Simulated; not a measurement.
# HCl (Imm2): the cell at rest, part 2 of 2

Task: relax HCl (Imm2) tightly.

DFT PBEsol, scalar-relativistic, plane waves, PAW.

So far. Step 2 (A coarse first look): The coarse mesh shows a gap of 5.12 eV and a pressure of 0.4 GPa.

### Step 3. Bringing the structure to rest (continued)

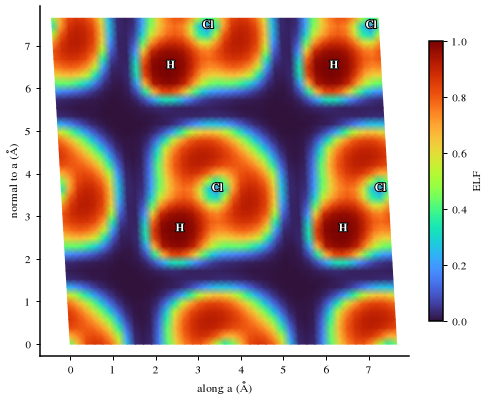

ELF in the ab plane of the cell as run, not the conventional one, at fractional z = 0.000, with atoms of H and Cl within 0.2 Å of it. It is the smooth field of the valence electrons, not physical close to the nuclei.

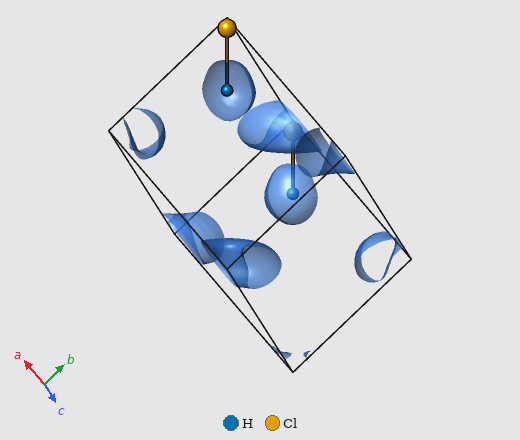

Surface of ELF = 0.85. Drawn on the cell as run, not the conventional one.

In this step the volume went from 26.53 to 20.35 Å³/atom.

### Step 4. Relaxation

The relaxation is repeated from its end on the same settings, as a check that it has come to rest.

File input.yaml:

```yaml
crystal:
  lattice:
    - [-1.9644071887, 1.9706164081, 2.6281574413]
    - [1.9644071887, -1.9706164081, 2.6281574413]
    - [1.9644071887, 1.9706164081, -2.6281574413]
  atoms:
    - { symbol: H, position: [0.7104032021, 0.7104032021, 0.0] }
    - { symbol: Cl, position: [0.9575967979, 0.9575967979, 0.0] }
kpoints:
  mp_grid: { grid: [8, 8, 8] }
hamiltonian:
  xc: pbesol
scf:
  occupations: { method: gaussian, width: 0.02 }
output:
  forces: true
  stress: true
  eigenvalues: true
relax:
  adjacent_minimum: "off"
  f_tol: 0.005
  max_steps: 80
  cell: { stress_tol: 0.05 }
```

Command:

```sh
$ dft run input.yaml --threads 4 --pin off --max-ram 7168MiB --backend cpu --events-out ev --progress --plain --runs-dir out
```

Numbers of over 12 decimals in the logs are rounded to 6 here.

What it wrote:

```text
[...]
Crystal: 2 atoms, lattice volume = 40.695 Å³
Basis set: ecut = 420 eV, 821 PW (Γ), exchange–correlation on 54×54×54 points (8 copies of the dense FFT grid, shifted against one another)
Bands: 8, of which v1, the nominal top of the filled ones, is band 4 counted from 1 (3 counted from 0)
Symmetry: 4 space group operations
[...]
k-points: 95 of 512 (time reversal used)
[...]
--- Relaxed structure (1 steps of the walk, 1 accepted, 1 SCFs on fresh bases) ---
[...]
cell:  # Å, volume = 40.6954 Å³
    - [-1.9644071887, 1.9706164081, 2.6281574413]
    - [1.9644071887, -1.9706164081, 2.6281574413]
    - [1.9644071887, 1.9706164081, -2.6281574413]
  atoms:
    - { symbol: H, position: [0.7104032021, 0.7104032021, 0.0] }
    - { symbol: Cl, position: [0.9575967979, 0.9575967979, 0.0] }
[key lines of the parts left out:]
SCF converged after 4 iterations
Free energy (F): -1077.364685 eV
Fermi energy:    0.893008 eV
P = ⅓ Tr σ = -0.0068 GPa (-0.068 kbar)
```

The job ended after 1.7 s (4 threads of Arm Neoverse V2, shared host; peak memory 0.33 GiB).

Little changed from the start: no atom moved by 0.005 Å and no cell edge by 0.1 %.

This step gave:

```
pressure : -0.006753 GPa
```

In this step the volume went from 20.35 to 20.35 Å³/atom.

### Step 5. Relaxing to small forces for the phonons

Phonons need a cell at rest on their own settings, so the relaxation is repeated with tight tolerances on forces and stress, using the mesh and the filling of the phonon run that follows.

input.yaml, the sections that differ from step 4:

```yaml
scf:
  occupations: { method: fixed }
relax:
  adjacent_minimum: "off"
  f_tol: 0.001
  max_steps: 60
  cell: { stress_tol: 0.01 }
# crystal, kpoints, hamiltonian, output: as in step 4
```

What it wrote:

```text
[...]
Crystal: 2 atoms, lattice volume = 40.695 Å³
Basis set: ecut = 420 eV, 821 PW (Γ), exchange–correlation on 54×54×54 points (8 copies of the dense FFT grid, shifted against one another)
Bands: 8, of which v1, the nominal top of the filled ones, is band 4 counted from 1 (3 counted from 0)
Symmetry: 4 space group operations
[...]
k-points: 95 of 512 (time reversal used)
[...]
P = ⅓ Tr σ = -0.0028 GPa (-0.028 kbar)
--- Band table (eV; the first three rows and the last of 95) ---
[...]
--- Relaxed structure (6 steps of the walk, 6 accepted, 1 SCFs on fresh bases) ---
[...]
cell:  # Å, volume = 40.6193 Å³
    - [-1.957571, 1.957553, 2.649976]
    - [1.957571, -1.957553, 2.649976]
    - [1.957571, 1.957553, -2.649976]
  atoms:
    - { symbol: H, position: [0.711415, 0.711415, 0.0] }
    - { symbol: Cl, position: [0.956585, 0.956585, 0.0] }
[key lines of the parts left out:]
SCF converged after 6 iterations
Free energy (F): -1077.364771 eV
Fermi energy:    -1.627223 eV
```

Elapsed: 5.6 s, on 4 threads; peak memory 0.34 GiB; 20 s of CPU time.

Relaxation path:

```tsv
step	energy less that of the first step (eV)	largest force component (eV/Å)	pressure (GPa)	volume (Å³)
1	0.0000	0.0031	-0.01	40.70
2	0.0000	0.0007	0.00	40.69
3	-0.0001	0.0072	0.01	40.65
4	-0.0001	0.0030	0.00	40.64
5	-0.0001	0.0004	0.00	40.63
6	-0.0001	0.0007	0.00	40.62
7*	-0.0001	0.0005	0.00	40.62
```

Relaxation steps marked * repeat the geometry before them on a plane-wave basis chosen anew for their cell, so energy and pressure can jump there.

Forces are held to the 4 operations that the run works with; a distortion that breaks them can't arise in this run.

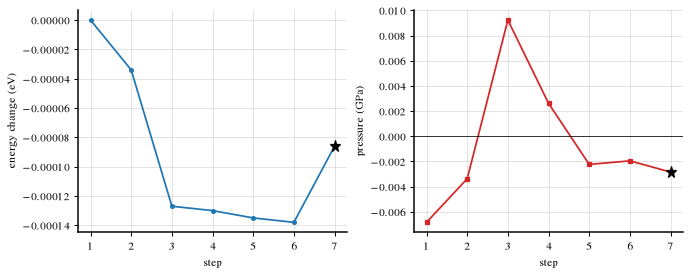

Energy and pressure along the relaxation. Stars mark steps on a basis chosen anew.

```tsv
cell as run	before	after	change
a (Å)	3.827	3.832	+0.1 %
b (Å)	3.827	3.832	+0.1 %
c (Å)	3.827	3.832	+0.1 %
α (°)	118.24	118.56	+0.3 %
β (°)	118.02	118.57	+0.5 %
γ (°)	93.27	92.50	-0.8 %
volume (Å³/atom)	20.35	20.31	-0.2 %
```

Final coordinates:

```xyz
2
Lattice="-1.9576 1.9576 2.6500 1.9576 -1.9576 2.6500 1.9576 1.9576 -2.6500" Properties=species:S:1:pos:R:3 pbc="T T T"
H     0.0000    0.0000    3.7705
Cl    0.0000    0.0000    5.0699
```

This step gave:

```yaml
pressure: -0.002840 GPa
volume_per_atom: 20.31 Å³
```

The largest force component left is 0.46 meV/Å and the pressure is -0.003 GPa, within the tolerances set. The cell now holds 20.31 Å³/atom. Within 0.01 Å the structure now has space group I4mm, not the Imm2 of the start.

### Step 6. Summary of results

```json
{
  "space group after relaxation (within 0.01 Å)": "I4mm",
  "lattice constant a": "3.915 Å",
  "lattice constant b": "3.915 Å",
  "lattice constant c": "5.300 Å",
  "volume per atom": "20.3 Å³",
  "gap on the k-mesh": "5.06 eV"
}
```

In words: The largest force component left is 0.46 meV/Å and the pressure is -0.003 GPa, within the tolerances set. The cell now holds 20.31 Å³/atom. Within 0.01 Å the structure now has space group I4mm, not the Imm2 of the start. The relaxation keeps the symmetry of its start, so it says nothing on stability against lower symmetry. Molecules or layers are held here by dispersion, which a functional without a dispersion term lacks, so the volume and the soft modes are poorly fixed (LDA binds such crystals far too tightly, GGAs too loosely). The relaxed cell left the space group of the starting entry, even within 0.1 Å, so it may not be the phase that the entry, or a measurement on it, describes.

[Logs are printed without paths, hosts, clocks, repeated set-up lines and the standing remarks that a program may print on its own settings, such as how far it seeks lower states.]

[Hosts, paths, dates, database ids (printed as entryN), source tags and the programs' standing remarks are cut or masked in the printed files.]
